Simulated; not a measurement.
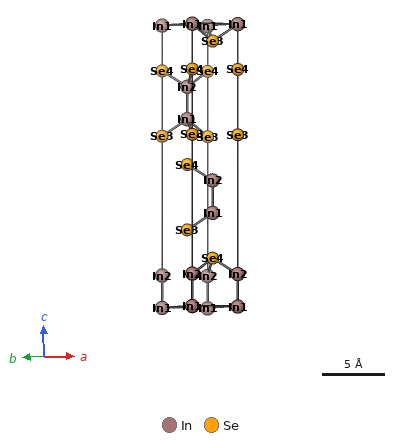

Figure 1. The input geometry (ball-and-stick view of the cell 3 times as large as that of the calculation, set on its symmetry axes, seen at an oblique angle; atoms are numbered from 1 in the order of the input). Near neighbours in the crystal (not all of them lie inside the picture): In has 1 In at 2.65 Å and 3 Se at 2.56 to 2.57 Å; Se has 3 In at 2.56 to 2.57 Å.

# Phonon calculation, with input and output: InSe (part 1 of 2)

InSe (R3m, 4 atoms in the cell), computed with DFT, PBEsol, PAW with the program's default frozen-core files, scalar-relativistic; harmonic phonons by finite displacements, no spin polarisation.

The structure derives from an entry of the Crystallography Open Database. It belongs to a series of runs on one base structure; here: zone-centre phonons by PAW under 10 GPa. Figures and captions count atoms from 1; the log counts them from 0 in places.

Input file
```yaml
crystal:
  lattice:
    - [1.88938226463, 1.09083535909, 7.69733269998]
    - [-1.88938226463, 1.09083535909, 7.69733269998]
    - [0.0, -2.18167071817, 7.69733269998]
  atoms:
    - { symbol: In, position: [0.001626289866, 0.001626289866, 0.001626289866] }
    - { symbol: In, position: [0.88677884559, 0.88677884559, 0.88677884559] }
    - { symbol: Se, position: [0.39344181067, 0.39344181067, 0.39344181067] }
    - { symbol: Se, position: [0.162153053875, 0.162153053875, 0.162153053875] }
kpoints:
  mp_grid: { grid: [10, 10, 10] }
scf:
  occupations: { method: fixed }
hamiltonian:
  xc: pbesol
  pseudopotentials: { kind: paw }
phonons:
  supercell: [1, 1, 1]
```

Machine: 1 thread of Intel Xeon @ 2.90GHz (Ice Lake), 64 GiB of memory available, shared host.

Run as:
```bash
dft run input.yaml --threads 1 --pin off --max-ram 3072MiB --backend cpu --events-out ev --progress --plain --runs-dir out
```

The program's output
```
Engine: dft, x86_64-unknown-linux-gnu
Pseudopotentials: kind: paw
Pseudopotential: In, paw, valence charge 13, recommended cutoff 420 eV (normal), In.paw
Pseudopotential: Se, paw, valence charge 16, recommended cutoff 420 eV (normal), Se.paw
Functional definition: PBEsol
  exchange = pbesol_x
  correlation = pbesol_c
Crystal: 4 atoms, lattice volume = 95.185 Å³
Basis set: ecut = 420 eV, 1879 PW (Γ), exchange–correlation on 108×108×108 points (8 copies of the dense FFT grid, shifted against one another)
Bands: 35, of which v1, the nominal top of the filled ones, is band 29 counted from 1 (28 counted from 0)
Symmetry: 6 space group operations
k-points: 116 of 1000 (time reversal used)
Non-local potential: In, projectors of the file, l = 0: 2, l = 1: 2, l = 2: 2, l = 3: 2
Non-local potential: Se, projectors of the file, l = 0: 2, l = 1: 2, l = 2: 3, l = 3: 1
PAW form: soft (Blöchl's): semilocal exchange-correlation on the pseudo side does not see the compensation charge
PAW frozen core: In, regenerated for the run's functional, and the local potential with it (the file was generated under x = pbe(κ = 0.804, μ = 0.2195149727645171), c = pbe(β = 0.06672455060314922))
PAW frozen core: Se, regenerated for the run's functional, and the local potential with it (the file was generated under x = pbe(κ = 0.804, μ = 0.2195149727645171), c = pbe(β = 0.06672455060314922))
PAW one-centre angular grid: In, 590 points (default); XC on 64 Gauss nodes
PAW one-centre angular grid: Se, 590 points (default); XC on 64 Gauss nodes
Initial density: superposition of atomic densities (neutral atoms: chi_scale 0, normalization atom), corrected by the library's trained network
Initial wavefunctions: pseudopotential atomic-orbital guess
Functional: x = pbesol(κ = 0.804, μ = 0.12345679012345678), c = pbesol(β = 0.046)
SCF iter   1: F=—  HF=-21900.656736 eV  |F-HF|=—  |Δ(HF+E_count)|=         —  Δρ=5.00e-3  dr2=5.18e-2  ethr=1.77e-3  ⟨swp⟩=5.0  Hψ=14935  notcnv=0  defer=464
preconditioner: auto → Resta (q_TF=auto, 2.512 Å⁻¹)  ε∞=3.7  [insulator: Δε(μ)=0.593 eV  Ē_g=14.379 eV  n_scr=30 (ndim 8)  ℏωp=23.5 eV  f_vac=0.022  ε∞_Penn≈3.7]
SCF iter   2: F=—  HF=-21900.644772 eV  |F-HF|=—  |Δ(HF+E_count)|=   1.20e-2  Δρ=1.80e-3  dr2=3.25e-3  ethr=8.93e-5  ⟨swp⟩=2.0  Hψ=5285  notcnv=0  defer=462
SCF iter   3: F=—  HF=-21900.644096 eV  |F-HF|=—  |Δ(HF+E_count)|=   6.76e-4  Δρ=7.33e-4  dr2=5.94e-4  ethr=5.60e-6  ⟨swp⟩=2.1  Hψ=6354  notcnv=0  defer=464
SCF iter   4: F=—  HF=-21900.644060 eV  |F-HF|=—  |Δ(HF+E_count)|=   3.61e-5  Δρ=2.23e-4  dr2=4.81e-5  ethr=1.02e-6  ⟨swp⟩=2.0  Hψ=4968  notcnv=0  defer=464
SCF iter   5: F=—  HF=-21900.644071 eV  |F-HF|=—  |Δ(HF+E_count)|=   1.14e-5  Δρ=4.95e-5  dr2=2.76e-6  ethr=8.29e-8  ⟨swp⟩=2.0  Hψ=7279  notcnv=0  defer=136
SCF iter   6: F=—  HF=-21900.644109 eV  |F-HF|=—  |Δ(HF+E_count)|=   3.77e-5  Δρ=1.87e-5  dr2=3.61e-7  ethr=4.76e-9  ⟨swp⟩=2.0  Hψ=7289  notcnv=0  defer=136
SCF iter   7: F=—  HF=-21900.644109 eV  |F-HF|=—  |Δ(HF+E_count)|=   1.69e-7  Δρ=5.43e-6  dr2=2.76e-8  ethr=6.22e-10  ⟨swp⟩=2.0  Hψ=7129  notcnv=0  defer=136
SCF iter   8: F=—  HF=-21900.644109 eV  |F-HF|=—  |Δ(HF+E_count)|=   2.20e-8  Δρ=1.13e-6  dr2=1.34e-9  ethr=4.76e-11  ⟨swp⟩=2.6  Hψ=6738  notcnv=0  defer=136
SCF iter   9: F=—  HF=-21900.644109 eV  |F-HF|=—  |Δ(HF+E_count)|=  5.64e-10  Δρ=4.37e-7  dr2=2.18e-10  ethr=2.32e-12  ⟨swp⟩=2.0  Hψ=7288  notcnv=0  defer=136
SCF iter  10: F=-21900.644109 eV  HF=-21900.644109 eV  |F-HF|=1.46e-11  |Δ(HF+E_count)|=  1.46e-11  Δρ=1.62e-7  dr2=3.62e-11  ethr=1.00e-12  ⟨swp⟩=10.6  Hψ=21161  notcnv=0
SCF 1 converged in 10 iterations: F = -21900.644109 eV  dr2 = 3.62e-11
  greatest PAW one-centre occupation: 1.000 electrons in one spin orbital (limit 2), on the Se atom at site 3 (counted from 0), in its partial waves of l = 2
Symmetry: 2 space group operations
k-points: 282 of 1000 (time reversal used)
Initial density: handed on by an earlier stage of this run
Initial wavefunctions: those handed on with the density
iter 1 solved again at ethr=8.81e-9 eV; its pass at ethr=3.10e-3 eV (dr2=5.11e-6 eV) is discarded
SCF iter   1: F=—  HF=-21900.644083 eV  |F-HF|=—  |Δ(HF+E_count)|=         —  Δρ=1.31e-4  dr2=1.20e-5  ethr=8.81e-9  ⟨swp⟩=3.0  Hψ=42121  notcnv=0  defer=1128
eigensolver tolerance schedule calibrated: the retry pair's looser diagonalisation under-reported the residual by θ = 0.57 (0.10/decade); ethr = c·dr2/N_el runs at the constant in force after the calibration composes with the one it found (an armed cap, an earlier calibration), c = 9.3e-2
preconditioner: auto → Resta (q_TF=auto, 2.512 Å⁻¹)  ε∞=3.7  [insulator: Δε(μ)=0.662 eV  Ē_g=14.410 eV  n_scr=30 (ndim 8)  ℏωp=23.5 eV  f_vac=0.017  ε∞_Penn≈3.7]
SCF iter   2: F=—  HF=-21900.644079 eV  |F-HF|=—  |Δ(HF+E_count)|=   3.27e-6  Δρ=4.98e-5  dr2=1.15e-6  ethr=8.81e-9  ⟨swp⟩=2.0  Hψ=14898  notcnv=0  defer=1128
SCF iter   3: F=—  HF=-21900.644079 eV  |F-HF|=—  |Δ(HF+E_count)|=   3.02e-7  Δρ=1.40e-5  dr2=1.22e-7  ethr=1.84e-9  ⟨swp⟩=2.0  Hψ=12621  notcnv=0  defer=1128
SCF iter   4: F=—  HF=-21900.644079 eV  |F-HF|=—  |Δ(HF+E_count)|=   1.43e-9  Δρ=3.99e-6  dr2=1.99e-8  ethr=1.97e-10  ⟨swp⟩=2.9  Hψ=17621  notcnv=0  defer=1128
SCF iter   5: F=—  HF=-21900.644079 eV  |F-HF|=—  |Δ(HF+E_count)|=   2.12e-9  Δρ=8.21e-7  dr2=8.82e-10  ethr=3.19e-11  ⟨swp⟩=2.0  Hψ=17719  notcnv=0  defer=1128
SCF iter   6: F=—  HF=-21900.644079 eV  |F-HF|=—  |Δ(HF+E_count)|=  3.64e-11  Δρ=3.28e-7  dr2=1.12e-10  ethr=1.42e-12  ⟨swp⟩=2.0  Hψ=17719  notcnv=0  defer=1128
SCF iter   7: F=—  HF=-21900.644079 eV  |F-HF|=—  |Δ(HF+E_count)|=  5.09e-11  Δρ=1.00e-7  dr2=1.20e-11  ethr=1.00e-12  ⟨swp⟩=1.0  Hψ=9545  notcnv=0  defer=1128
SCF iter   8: F=-21900.644079 eV  HF=-21900.644079 eV  |F-HF|=7.28e-12  |Δ(HF+E_count)|=  1.09e-11  Δρ=2.07e-8  dr2=4.66e-13  ethr=1.00e-12  ⟨swp⟩=5.0  Hψ=37584  notcnv=0
SCF 2 converged in 8 iterations: F = -21900.644079 eV  dr2 = 4.66e-13
iter 1 solved again at ethr=1.22e-12 eV; its pass at ethr=3.10e-3 eV (dr2=7.07e-10 eV) is discarded
SCF iter   1: F=—  HF=-21900.644081 eV  |F-HF|=—  |Δ(HF+E_count)|=         —  Δρ=1.36e-6  dr2=8.68e-10  ethr=1.22e-12  ⟨swp⟩=3.0  Hψ=41908  notcnv=0  defer=404
preconditioner: auto → Resta (q_TF=auto, 2.512 Å⁻¹)  ε∞=3.7  [insulator: Δε(μ)=0.659 eV  Ē_g=14.409 eV  n_scr=30 (ndim 8)  ℏωp=23.5 eV  f_vac=0.017  ε∞_Penn≈3.7]
SCF iter   2: F=—  HF=-21900.644081 eV  |F-HF|=—  |Δ(HF+E_count)|=   6.68e-7  Δρ=6.00e-7  dr2=1.41e-10  ethr=1.22e-12  ⟨swp⟩=2.0  Hψ=16008  notcnv=0  defer=404
SCF iter   3: F=—  HF=-21900.644081 eV  |F-HF|=—  |Δ(HF+E_count)|=    0.00e0  Δρ=1.67e-7  dr2=1.79e-11  ethr=1.00e-12  ⟨swp⟩=1.0  Hψ=9541  notcnv=0  defer=404
SCF iter   4: F=-21900.644081 eV  HF=-21900.644081 eV  |F-HF|=0.00e0  |Δ(HF+E_count)|=  1.46e-11  Δρ=3.77e-8  dr2=2.21e-12  ethr=1.00e-12  ⟨swp⟩=5.2  Hψ=38882  notcnv=0
SCF 3 converged in 4 iterations: F = -21900.644081 eV  dr2 = 2.21e-12
iter 1 solved again at ethr=3.08e-8 eV; its pass at ethr=3.10e-3 eV (dr2=1.79e-5 eV) is discarded
SCF iter   1: F=—  HF=-21900.644050 eV  |F-HF|=—  |Δ(HF+E_count)|=         —  Δρ=1.28e-4  dr2=1.38e-5  ethr=3.08e-8  ⟨swp⟩=2.0  Hψ=39198  notcnv=0  defer=329
preconditioner: auto → Resta (q_TF=auto, 2.512 Å⁻¹)  ε∞=3.7  [insulator: Δε(μ)=0.662 eV  Ē_g=14.411 eV  n_scr=30 (ndim 8)  ℏωp=23.5 eV  f_vac=0.017  ε∞_Penn≈3.7]
SCF iter   2: F=—  HF=-21900.644046 eV  |F-HF|=—  |Δ(HF+E_count)|=   4.58e-6  Δρ=5.84e-5  dr2=2.41e-6  ethr=2.38e-8  ⟨swp⟩=2.0  Hψ=10968  notcnv=0  defer=329
SCF iter   3: F=—  HF=-21900.644082 eV  |F-HF|=—  |Δ(HF+E_count)|=   3.66e-5  Δρ=1.26e-5  dr2=1.97e-7  ethr=4.15e-9  ⟨swp⟩=2.0  Hψ=17719  notcnv=0  defer=329
SCF iter   4: F=—  HF=-21900.644082 eV  |F-HF|=—  |Δ(HF+E_count)|=   2.27e-9  Δρ=4.54e-6  dr2=2.78e-8  ethr=3.39e-10  ⟨swp⟩=2.0  Hψ=17719  notcnv=0  defer=329
SCF iter   5: F=—  HF=-21900.644082 eV  |F-HF|=—  |Δ(HF+E_count)|=   2.10e-9  Δρ=1.14e-6  dr2=1.40e-9  ethr=4.79e-11  ⟨swp⟩=2.0  Hψ=17719  notcnv=0  defer=329
SCF iter   6: F=—  HF=-21900.644082 eV  |F-HF|=—  |Δ(HF+E_count)|=  1.71e-10  Δρ=3.78e-7  dr2=1.70e-10  ethr=2.42e-12  ⟨swp⟩=2.0  Hψ=17719  notcnv=0  defer=329
SCF iter   7: F=—  HF=-21900.644082 eV  |F-HF|=—  |Δ(HF+E_count)|=  9.82e-11  Δρ=1.16e-7  dr2=1.46e-11  ethr=1.00e-12  ⟨swp⟩=2.6  Hψ=16819  notcnv=0  defer=329
SCF iter   8: F=-21900.644082 eV  HF=-21900.644082 eV  |F-HF|=0.00e0  |Δ(HF+E_count)|=    0.00e0  Δρ=3.61e-8  dr2=1.39e-12  ethr=1.00e-12  ⟨swp⟩=5.4  Hψ=42187  notcnv=0
SCF 4 converged in 8 iterations: F = -21900.644082 eV  dr2 = 1.39e-12
iter 1 solved again at ethr=1.00e-12 eV; its pass at ethr=3.10e-3 eV (dr2=4.05e-10 eV) is discarded
SCF iter   1: F=—  HF=-21900.644084 eV  |F-HF|=—  |Δ(HF+E_count)|=         —  Δρ=1.23e-6  dr2=4.94e-10  ethr=1.00e-12  ⟨swp⟩=3.0  Hψ=44233  notcnv=0  defer=329
preconditioner: auto → Resta (q_TF=auto, 2.512 Å⁻¹)  ε∞=3.7  [insulator: Δε(μ)=0.661 eV  Ē_g=14.408 eV  n_scr=30 (ndim 8)  ℏωp=23.5 eV  f_vac=0.017  ε∞_Penn≈3.7]
SCF iter   2: F=—  HF=-21900.644085 eV  |F-HF|=—  |Δ(HF+E_count)|=   4.72e-7  Δρ=6.37e-7  dr2=1.24e-10  ethr=1.00e-12  ⟨swp⟩=2.0  Hψ=14746  notcnv=0  defer=329
SCF iter   3: F=—  HF=-21900.644085 eV  |F-HF|=—  |Δ(HF+E_count)|=  2.18e-11  Δρ=1.02e-7  dr2=9.82e-12  ethr=1.00e-12  ⟨swp⟩=1.0  Hψ=9541  notcnv=0  defer=329
SCF iter   4: F=-21900.644085 eV  HF=-21900.644085 eV  |F-HF|=3.64e-12  |Δ(HF+E_count)|=  7.28e-12  Δρ=3.49e-8  dr2=1.49e-12  ethr=1.00e-12  ⟨swp⟩=5.0  Hψ=38604  notcnv=0
SCF 5 converged in 4 iterations: F = -21900.644085 eV  dr2 = 1.49e-12
iter 1 solved again at ethr=2.97e-8 eV; its pass at ethr=3.10e-3 eV (dr2=1.72e-5 eV) is discarded
```

Timing: the PBEsol phonon run behind this took 7.7 min of wall time on one thread of Intel Xeon Platinum 8375C (Ice Lake). The machine was shared, and the program was a development build.
